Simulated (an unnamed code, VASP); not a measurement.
# Sn4Pd: VASP beside the unnamed code

Aim: how closely do two programs agree when they are given the same cell, functional and k mesh? The cell comes out of the VASP series on this material, whose earlier steps may have relaxed, scaled or displaced it; both programs get it as it stands.

Method: plane waves, with VASP 6.6.1 beside it; single point at PBE with D3(BJ) and band structure at PBE with D3(BJ), spin-orbit coupling, in the unnamed code.

### Step 1. Set-up

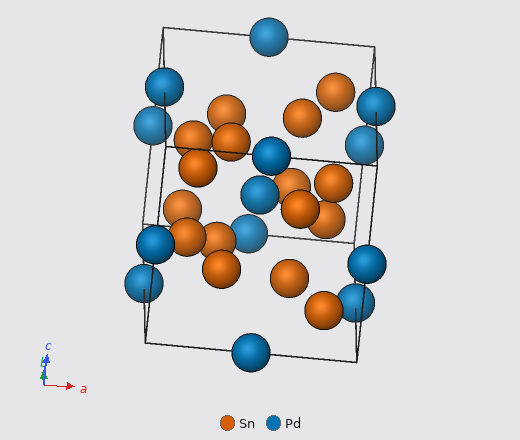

Start, viewed slightly off an axis; tin orange, palladium blue. This picture shows the conventional cell, with its axes. Some periodic images of atoms are drawn too.

### Step 2. The unnamed code: single point, PBE with D3(BJ)

The unnamed code runs on its default PAW (the set named soft_2) files.

A single point gives forces, pressure and levels at one fixed geometry, so differences don't come from the geometry; what else differs is listed under the comparison.

input.yaml

```yaml
crystal:
  lattice:
    - [3.23781762, -5.78584988, 0.0]
    - [3.23781762, 5.78584988, 0.0]
    - [0.0, 0.0, 6.33514118]
  atoms:
    - { symbol: Sn, position: [0.041779275, 0.29799061, 0.830238114] }
    - { symbol: Sn, position: [0.70200939, 0.958220725, 0.169761886] }
    - { symbol: Sn, position: [0.541779275, 0.79799061, 0.669761886] }
    - { symbol: Sn, position: [0.20200939, 0.458220725, 0.330238114] }
    - { symbol: Sn, position: [0.458220725, 0.20200939, 0.669761886] }
    - { symbol: Sn, position: [0.79799061, 0.541779275, 0.330238114] }
    - { symbol: Sn, position: [0.958220725, 0.70200939, 0.830238114] }
    - { symbol: Sn, position: [0.29799061, 0.041779275, 0.169761886] }
    - { symbol: Pd, position: [0.5, 0.5, 0.0] }
    - { symbol: Pd, position: [0.0, 0.0, 0.5] }
hamiltonian:
  xc: pbe
  pseudopotentials: { kind: paw }
  dispersion: d3bj
kpoints:
  mp_grid: { grid: [5, 5, 5] }
scf:
  occupations: { method: tetrahedron }
output:
  forces: true
  stress: true
```

Started as:

```sh
$ dft run input.yaml --threads 4 --pin off --max-ram 9216MiB --backend cpu --events-out ev --progress --plain --runs-dir out
```

Numbers of over 12 decimals in the logs are rounded to 6 here.

Output:

```text
Warning: output.forces, output.stress, relax.cell or npt_langevin: where a Kohn–Sham band that disperses or a degenerate level is filled in part under the method tetrahedron, the forces or the stress that this run publishes need not agree with its energy (scf.occupations.method in the input reference, under Limitations); prefer a smearing scheme for the forces or the stress
band count auto-derived: 90 (N_el = 148.0; filled up to band 74; 89 by the electrons, moments and atoms)
Engine: dft, aarch64-unknown-linux-gnu
Pseudopotentials: kind: paw
Pseudopotential: Sn, paw, valence charge 14, recommended cutoff 420 eV (normal), Sn.paw
Pseudopotential: Pd, paw, valence charge 18, recommended cutoff 420 eV (normal), Pd.paw
Functional definition: PBE
  parameter kappa = 0.804
  parameter beta = 0.066725
  exchange = pbe_x(kappa = kappa, mu = beta*pi^2/3)
  correlation = pbe_c(beta = beta)
Crystal: 10 atoms, lattice volume = 237.359 Å³
Basis set: ecut = 420 eV, 4637 PW (Γ), exchange–correlation on 90×90×90 points (8 copies of the dense FFT grid, shifted against one another)
Bands: 90, of which v1, the nominal top of the filled ones, is band 74 counted from 1 (73 counted from 0)
Symmetry: 8 space group operations
Space group: Ccce (ITA 68), of the structure as read, at distance tolerance 6.2e-5 Å
k-points: 27 of 125
Non-local potential: Sn, projectors of the file, l = 0: 2, l = 1: 2, l = 2: 2, l = 3: 2
Non-local potential: Pd, projectors of the file, l = 0: 2, l = 1: 2, l = 2: 2, l = 3: 1
PAW form: soft (Blöchl's): semilocal exchange-correlation on the pseudo side does not see the compensation charge
PAW one-centre angular grid: Sn, 590 points (default); XC on 64 Gauss nodes
PAW one-centre angular grid: Pd, 590 points (default); XC on 64 Gauss nodes
Initial density: superposition of atomic densities (neutral atoms: chi_scale 0, normalization atom), corrected by the library's trained network
Initial wavefunctions: pseudopotential atomic-orbital guess
Functional: x = pbe(κ = 0.804, μ = 0.219515), c = pbe(β = 0.066725)
SCF iter   1: F=—  HF=-62145.921365 eV  |F-HF|=—  |Δ(HF+E_count)|=         —  Δρ=1.95e-3  dr2=5.53e-3  ethr=1.77e-3  ⟨swp⟩=6.0  Hψ=9206  notcnv=0  defer=40
preconditioner: auto → Kerker (q_TF=auto, 2.522 Å⁻¹)  [metal: no gap  n_scr=70 (ndim 8)  ℏωp=27.7 eV  f_vac=0.000]
SCF iter   2: F=—  HF=-62145.924262 eV  |F-HF|=—  |Δ(HF+E_count)|=   2.90e-3  Δρ=1.16e-3  dr2=2.07e-3  ethr=3.74e-6  ⟨swp⟩=3.9  Hψ=5711  notcnv=0  defer=230
SCF iter   3: F=—  HF=-62145.924846 eV  |F-HF|=—  |Δ(HF+E_count)|=   5.84e-4  Δρ=5.68e-4  dr2=9.32e-4  ethr=1.40e-6  ⟨swp⟩=2.1  Hψ=3100  notcnv=0  defer=230
SCF iter   4: F=—  HF=-62145.924894 eV  |F-HF|=—  |Δ(HF+E_count)|=   4.79e-5  Δρ=1.33e-4  dr2=3.57e-5  ethr=6.30e-7  ⟨swp⟩=2.0  Hψ=4346  notcnv=0  defer=230
SCF iter   5: F=—  HF=-62145.924796 eV  |F-HF|=—  |Δ(HF+E_count)|=   9.77e-5  Δρ=5.68e-5  dr2=6.74e-6  ethr=2.41e-8  ⟨swp⟩=3.0  Hψ=4347  notcnv=0  defer=230
SCF iter   6: F=—  HF=-62145.924799 eV  |F-HF|=—  |Δ(HF+E_count)|=   3.00e-6  Δρ=1.47e-5  dr2=7.31e-7  ethr=4.55e-9  ⟨swp⟩=2.2  Hψ=2898  notcnv=0  defer=230
SCF iter   7: F=-62145.924797 eV  HF=-62145.924797 eV  |F-HF|=7.93e-9  |Δ(HF+E_count)|=   1.73e-6  Δρ=4.28e-6  dr2=6.19e-8  ethr=6.76e-11  ⟨swp⟩=7.0  Hψ=12013  notcnv=0
SCF 1 converged in 7 iterations: F = -62145.924797 eV  dr2 = 6.19e-8
  greatest PAW one-centre occupation: 0.999 electrons in one spin orbital (limit 2), on the Pd atom at site 9 (counted from 0), in its partial waves of l = 0
SCF converged after 7 iterations
Stability not checked: this state was not tested for a lower state beside it, because cold or Methfessel-Paxton smearing, or corrected tetrahedra, fill the levels in a way that the test cannot read (fill_not_monotonic; see scf.lower_state_search)
Free energy (F): -62145.924797 eV
Harris-Foulkes:  -62145.924797 eV  (|F-HF|=7.93e-9)
Internal energy: -62145.923931 eV  (E = F + TS)
E sigma→0 (E₀):  -62145.924797 eV
Entropy (-TS):   -0.000866 eV (-0.087 meV/atom)
Fermi energy:    12.547573 eV
--- Per-component energies (eV) ---
  E_band       = -1029.481143
  E_kinetic    = 2526.249043
  E_local      = -11894.412949  (includes V_loc(G=0)·N_el)
  E_nonlocal   = 174.272643
  E_hartree    = 6432.001296
  E_xc         = -3401.688609
  E_vxc        = -1196.947442  (∫ρ·V_xc dr)
  E_paw        = -40592.007500  (= ΣΔE_a)
  E_vpaw       = -3502.650621  (= ΣTr[D̂ρ^β])
  E_aug_tail   = 0.000419  (compensation charges beyond the density's cutoff)
  E_ewald      = -15385.967281
  E_disp       = -4.370993  (pairwise vdW)
  E_smearing   = -0.000866  (= −TS)
  E_closure    = 0.000000  (closes the sum)
  Σ components = -62145.924797   (vs F -62145.924797, Δ=0.00e0)
--- Forces (eV/Å), atoms counted from 1 ---
  atom   1  Sn    -0.00178827    -0.03907964     0.00774732
  atom   2  Sn     0.00178827    -0.03907964    -0.00774732
  atom   3  Sn    -0.00178827    -0.03907964    -0.00774732
  atom   4  Sn     0.00178827    -0.03907964     0.00774732
  atom   5  Sn     0.00178827     0.03907964    -0.00774732
  atom   6  Sn    -0.00178827     0.03907964     0.00774732
  atom   7  Sn     0.00178827     0.03907964     0.00774732
  atom   8  Sn    -0.00178827     0.03907964    -0.00774732
  atom   9  Pd    -0.00000000    -0.00000000     0.00000000
  atom  10  Pd     0.00000000     0.00000000    -0.00000000
  max |Σ_I F_I| component: 4.34e-18 eV/Å
--- Stress (GPa, compression-positive) ---
       -0.253954      -0.000000       0.000000
       -0.000000       0.086397      -0.000000
        0.000000      -0.000000       0.280125
  P = ⅓ Tr σ = 0.0375 GPa (0.375 kbar)
--- Band table (eV; the first three rows and the last of 27) ---
  k-point 0: bands = [... 70 lower, 10.5407, 10.7475, 11.7227, 12.1436, 12.3654, 12.4548, 12.5355, 12.8729, ... 12 higher]
  k-point 1: bands = [... 70 lower, 10.2359, 10.2697, 11.0847, 12.5759, 13.0369, 13.2320, 13.2393, 14.1086, ... 12 higher]
  k-point 2: bands = [... 70 lower, 10.0860, 10.1261, 10.8691, 12.5865, 14.2450, 14.4838, 14.8724, 15.3819, ... 12 higher]
  k-point 26: bands = [... 70 lower, 11.6867, 12.1005, 12.1668, 12.2335, 12.6761, 13.1195, 13.2755, 14.0080, ... 12 higher]
```

The job ended after 9.6 s (4 threads of Arm Neoverse V1, shared host; peak memory 1 GiB).

The run ends at a pressure of 0.04 GPa, with forces up to 0.040 eV/Å.

### Step 3. VASP: single point, PBE with D3(BJ)

The same cell, functional, mesh and smearing now go to VASP, with its own data sets and cutoff.

Lines of VASP's logs that name or quote its potential files are left out.

INCAR

```
SYSTEM = Sn4Pd
PREC = Accurate
ENCUT = 400
EDIFF = 1E-06
NELM = 100
ISMEAR = -5
SIGMA = 0.2
LREAL = .FALSE.
ALGO = Normal
GGA = PE
IVDW = 12
NBANDS = 95
LASPH = .TRUE.
LORBIT = 11
LWAVE = .FALSE.
LCHARG = .FALSE.
KPAR = 8
NEDOS = 2001
```

POSCAR

```
Sn4Pd
1.0
    3.2378176200     -5.7858498800      0.0000000000
    3.2378176200      5.7858498800      0.0000000000
    0.0000000000      0.0000000000      6.3351411800
Sn Pd
8 2
Direct
    0.0417792750      0.2979906100      0.8302381140
    0.7020093900      0.9582207250      0.1697618860
    0.5417792750      0.7979906100      0.6697618860
    0.2020093900      0.4582207250      0.3302381140
    0.4582207250      0.2020093900      0.6697618860
    0.7979906100      0.5417792750      0.3302381140
    0.9582207250      0.7020093900      0.8302381140
    0.2979906100      0.0417792750      0.1697618860
    0.5000000000      0.5000000000      0.0000000000
    0.0000000000      0.0000000000      0.5000000000
```

KPOINTS

```
Automatic mesh
0
Gamma
5 5 5
0 0 0
```

Potentials, in the order of the species: Sn_d and Pd (PBE family, release 64).

Started as:

```sh
$ mpirun -np 8 vasp_std
```

Output:

```text
[banner, memory and clock lines left out]
running    8 mpi-ranks, on    1 nodes
 distrk:  each k-point on    1 cores,    8 groups
 distr:  one band on    1 cores,    1 groups

 POSCAR found type information on POSCAR SnPd
 POSCAR found :  2 types and      10 ions
|                                                                             |
|           W    W    AA    RRRRR   N    N  II  N    N   GGGG   !!!           |
|           W    W   A  A   R    R  NN   N  II  NN   N  G    G  !!!           |
|           W    W  A    A  R    R  N N  N  II  N N  N  G       !!!           |
|           W WW W  AAAAAA  RRRRR   N  N N  II  N  N N  G  GGG   !            |
|           WW  WW  A    A  R   R   N   NN  II  N   NN  G    G                |
|           W    W  A    A  R    R  N    N  II  N    N   GGGG   !!!           |
|                                                                             |
|     For optimal performance we recommend to set                             |
|       NCORE = 2 up to number-of-cores-per-socket                            |
|     NCORE specifies how many cores store one orbital (NPAR=cpu/NCORE).      |
|     This setting can greatly improve the performance of VASP for DFT.       |
|     The default, NCORE=1 might be grossly inefficient on modern             |
|     multi-core architectures or massively parallel machines. Do your        |
|     Unfortunately you need to use the default for GW and RPA                |
|     calculations (for HF NCORE is supported but not extensively tested      |
|     yet).                                                                   |
|                                                                             |

 LDA part: xc-table for (Slater+PW92), standard interpolation
 POSCAR, INCAR and KPOINTS ok, starting setup
 FFT: planning ... GRIDC
 FFT: planning ... GRID_SOFT
 FFT: planning ... GRID
 WAVECAR not read
 entering main loop
       N       E                     dE             d eps       ncg     rms          rms(c)
DAV:   1     0.153309111419E+04    0.15331E+04   -0.48700E+04  5638   0.192E+03
DAV:   2     0.246849625853E+03   -0.12862E+04   -0.12201E+04  5130   0.589E+02
DAV:   3    -0.244480769644E+02   -0.27130E+03   -0.26043E+03  5409   0.203E+02
DAV:   4    -0.434000820114E+02   -0.18952E+02   -0.18700E+02  5980   0.598E+01
DAV:   5    -0.439356038535E+02   -0.53552E+00   -0.53507E+00  5933   0.106E+01    0.907E+00
DAV:   6    -0.435535797025E+02    0.38202E+00   -0.14986E+00  6508   0.567E+00    0.454E+00
DAV:   7    -0.434195660068E+02    0.13401E+00   -0.34909E-01  5813   0.380E+00    0.300E+00
DAV:   8    -0.433561200715E+02    0.63446E-01   -0.18935E-01  5678   0.193E+00    0.401E-01
DAV:   9    -0.433556584061E+02    0.46167E-03   -0.20383E-02  6757   0.769E-01    0.221E-01
DAV:  10    -0.433553565819E+02    0.30182E-03   -0.22501E-03  6613   0.208E-01    0.555E-02
DAV:  11    -0.433553944177E+02   -0.37836E-04   -0.18356E-04  5868   0.626E-02    0.320E-02
DAV:  12    -0.433553813664E+02    0.13051E-04   -0.38806E-05  5502   0.270E-02    0.759E-03
DAV:  13    -0.433553796148E+02    0.17517E-05   -0.55454E-06  4924   0.136E-02    0.361E-03
DAV:  14    -0.433553768881E+02    0.27267E-05   -0.58196E-07  3129   0.314E-03    0.128E-03
DAV:  15    -0.433553779864E+02   -0.10983E-05   -0.13383E-07  3076   0.195E-03    0.430E-04
DAV:  16    -0.433553783005E+02   -0.31410E-06   -0.55365E-08  3069   0.127E-03
   1 F= -.47725067E+02 E0= -.47725067E+02  d E =0.000000E+00
|                                                                             |
|           W    W    AA    RRRRR   N    N  II  N    N   GGGG   !!!           |
|           W    W   A  A   R    R  NN   N  II  NN   N  G    G  !!!           |
|           W    W  A    A  R    R  N N  N  II  N N  N  G       !!!           |
|           W WW W  AAAAAA  RRRRR   N  N N  II  N  N N  G  GGG   !            |
|           WW  WW  A    A  R   R   N   NN  II  N   NN  G    G                |
|           W    W  A    A  R    R  N    N  II  N    N   GGGG   !!!           |
|                                                                             |
|     Tetrahedron method does not include variations of the Fermi             |
|     occupations, so forces and stress will be inaccurate. We suggest        |
|     using a different smearing scheme ISMEAR = 1 or 2 for metals in         |
|     relaxations.                                                            |
|                                                                             |
```

OUTCAR, selected parts (step 3):

```text
ion  position               nearest neighbor table
   1  0.042  0.298  0.830-  10 2.79   9 2.81   7 3.01   2 3.08   5 3.30   4 3.33   4 3.33   3 3.39
                             3 3.39   8 3.66   7 3.69   5 3.72
   2  0.702  0.958  0.170-  10 2.79   9 2.81   8 3.01   1 3.08   6 3.30   3 3.33   3 3.33   4 3.39
                             4 3.39   7 3.66   8 3.69   6 3.72
   3  0.542  0.798  0.670-   9 2.79  10 2.81   5 3.01   4 3.08   7 3.30   2 3.33   2 3.33   1 3.39
                             1 3.39   6 3.66   5 3.69   7 3.72
   4  0.202  0.458  0.330-   9 2.79  10 2.81   6 3.01   3 3.08   8 3.30   1 3.33   1 3.33   2 3.39
                             2 3.39   5 3.66   6 3.69   8 3.72
   5  0.458  0.202  0.670-   9 2.79  10 2.81   3 3.01   6 3.08   1 3.30   8 3.33   8 3.33   7 3.39
                             7 3.39   4 3.66   3 3.69   1 3.72
   6  0.798  0.542  0.330-   9 2.79  10 2.81   4 3.01   5 3.08   2 3.30   7 3.33   7 3.33   8 3.39
                             8 3.39   3 3.66   4 3.69   2 3.72
   7  0.958  0.702  0.830-  10 2.79   9 2.81   1 3.01   8 3.08   3 3.30   6 3.33   6 3.33   5 3.39
                             5 3.39   2 3.66   1 3.69   3 3.72
   8  0.298  0.042  0.170-  10 2.79   9 2.81   2 3.01   7 3.08   4 3.30   5 3.33   5 3.33   6 3.39
                             6 3.39   1 3.66   2 3.69   4 3.72
   9  0.500  0.500  0.000-   3 2.79   4 2.79   5 2.79   6 2.79   1 2.81   2 2.81   7 2.81   8 2.81

  LATTYP: Found a base centered orthorhombic cell.
 ALAT       =     6.4756352400
 B/A-ratio  =     1.7869597856
 C/A-ratio  =     0.9783042042

 Subroutine GETGRP returns: Found  8 space group operations
 (whereof  4 operations were pure point group operations)

The static configuration has the point symmetry D_2 .
 The point group associated with its full space group is D_2h.

 Found     27 irreducible k-points:

   k-points           NKPTS =     27   k-points in BZ     NKDIM =     27   number of bands    NBANDS=     95

   dimension x,y,z NGX =    48 NGY =   48 NGZ =   42
   dimension x,y,z NGXF=    96 NGYF=   96 NGZF=   84

   ENCUT  =  400.0 eV  29.40 Ry    5.42 a.u.  10.81 10.81 10.33*2*pi/ulx,y,z

   NELECT =     132.0000    total number of electrons

 k-points in reciprocal lattice and weights: Automatic mesh
   0.00000000  0.00000000  0.00000000       0.008
   0.20000000  0.00000000  0.00000000       0.032
   0.40000000 -0.00000000  0.00000000       0.032
   0.20000000  0.20000000  0.00000000       0.016
   0.40000000  0.20000000  0.00000000       0.032
  -0.40000000  0.20000000  0.00000000       0.032
  -0.20000000  0.20000000  0.00000000       0.016
   0.40000000  0.40000000  0.00000000       0.016
  -0.40000000  0.40000000  0.00000000       0.016
[...]
0.40000000  0.40000000  0.40000000       0.032
  -0.40000000  0.40000000  0.40000000       0.032

 average (electrostatic) potential at core
       1 -98.2730       2 -98.2730       3 -98.2730       4 -98.2730       5 -98.2730
       6 -98.2730       7 -98.2730       8 -98.2730       9 -72.4792      10 -72.4792

 E-fermi :   8.7695

 k-point     1 :       0.0000    0.0000    0.0000
  band No.  band energies     occupation
    ...
     63       6.7635      2.00000
     64       6.9703      2.00000
     65       7.9441      2.00000
     66       8.3657      2.00315
     67       8.5838      1.94561
     68       8.6778      0.11771
     69       8.7565      0.00036
     70       9.0969      0.00000
     71       9.7916      0.00000
     72      12.0403      0.00000
    ...

 k-point     2 :       0.2000    0.0000    0.0000
  band No.  band energies     occupation
    ...
     63       6.7732      2.00000
     64       7.2839      2.00000
     65       7.4981      2.00000
     66       8.3970      2.00101
     67       8.7467      1.04202
     68       9.2621     -0.00943
     69       9.5169     -0.00000
     70       9.9580      0.00000
     71      10.6169      0.00000
     72      10.7785      0.00000
    ...

 k-point     3 :       0.4000   -0.0000    0.0000
  band No.  band energies     occupation
    ...
     62       6.6720      2.00000
     63       6.8768      2.00000
     64       7.2013      2.00000
     65       7.8933      2.00000
     66       8.4922      1.99579
     67       8.9830     -0.02954
     68       9.5441      0.00000
     69      10.3416      0.00000
     70      10.6312      0.00000
     71      11.0421      0.00000
    ...

 Edisp (eV)   -4.36969

  Total      -0.44812    -0.08808     0.15460     0.00000     0.00000     0.00000
  in kB      -3.02479    -0.59456     1.04355     0.00000     0.00000     0.00000
  external pressure =       -0.86 kB  Pullay stress =        0.00 kB

  energy-cutoff  :      400.00
  volume of cell :      237.36
      direct lattice vectors                 reciprocal lattice vectors
     3.237817620 -5.785849880  0.000000000     0.154425004 -0.086417728  0.000000000
     3.237817620  5.785849880  0.000000000     0.154425004  0.086417728  0.000000000
     0.000000000  0.000000000  6.335141180     0.000000000  0.000000000  0.157849679

 POSITION                                       TOTAL-FORCE (eV/Angst)
 -----------------------------------------------------------------------------------
      1.10011      1.48240      5.25968        -0.003305     -0.038183      0.013465
      5.37552      1.48240      1.07547         0.003305     -0.038183     -0.013465
      4.33793      1.48240      4.24304        -0.003305     -0.038183     -0.013465
      2.13770      1.48240      2.09211         0.003305     -0.038183      0.013465
      2.13770     -1.48240      4.24304         0.003305      0.038183     -0.013465
      4.33793     -1.48240      2.09211        -0.003305      0.038183      0.013465
      5.37552     -1.48240      5.25968         0.003305      0.038183      0.013465
      1.10011     -1.48240      1.07547        -0.003305      0.038183     -0.013465
      3.23782      0.00000      0.00000         0.000000     -0.000000      0.000000
      0.00000      0.00000      3.16757         0.000000     -0.000000      0.000000
 -----------------------------------------------------------------------------------
    total drift:                                0.000000      0.000000      0.000000

  FREE ENERGIE OF THE ION-ELECTRON SYSTEM (eV)
  ---------------------------------------------------
  free  energy   TOTEN  =       -47.7250667999 eV

  energy  without entropy=      -47.7250667999  energy(sigma->0) =      -47.72506680

 total charge
# of ion       s       p       d       tot
------------------------------------------
    1        1.233   1.003   9.992  12.227
    2        1.233   1.003   9.992  12.227
    3        1.233   1.003   9.992  12.227
    4        1.233   1.003   9.992  12.227
    5        1.233   1.003   9.992  12.227
    6        1.233   1.003   9.992  12.227
    7        1.233   1.003   9.992  12.227
    8        1.233   1.003   9.992  12.227
    9        0.486   0.531   8.556   9.573
   10        0.486   0.531   8.556   9.573
--------------------------------------------------
tot         10.833   9.084  97.046 116.963

[... 3 further parts left out ...]
```

The run ends at a pressure of -0.09 GPa, with forces up to 0.041 eV/Å.

(Part 1 of 2 ends here.)

[Lines on the potential files, build, host, timing and source positions are cut from VASP's logs without a mark.]

[Logs are printed without paths, hosts, clocks, repeated set-up lines and the standing remarks that a program may print on its own settings, such as how far it seeks lower states.]

[Hosts, paths, dates, database ids (printed as entryN), source tags and the programs' standing remarks are cut or masked in the printed files.]
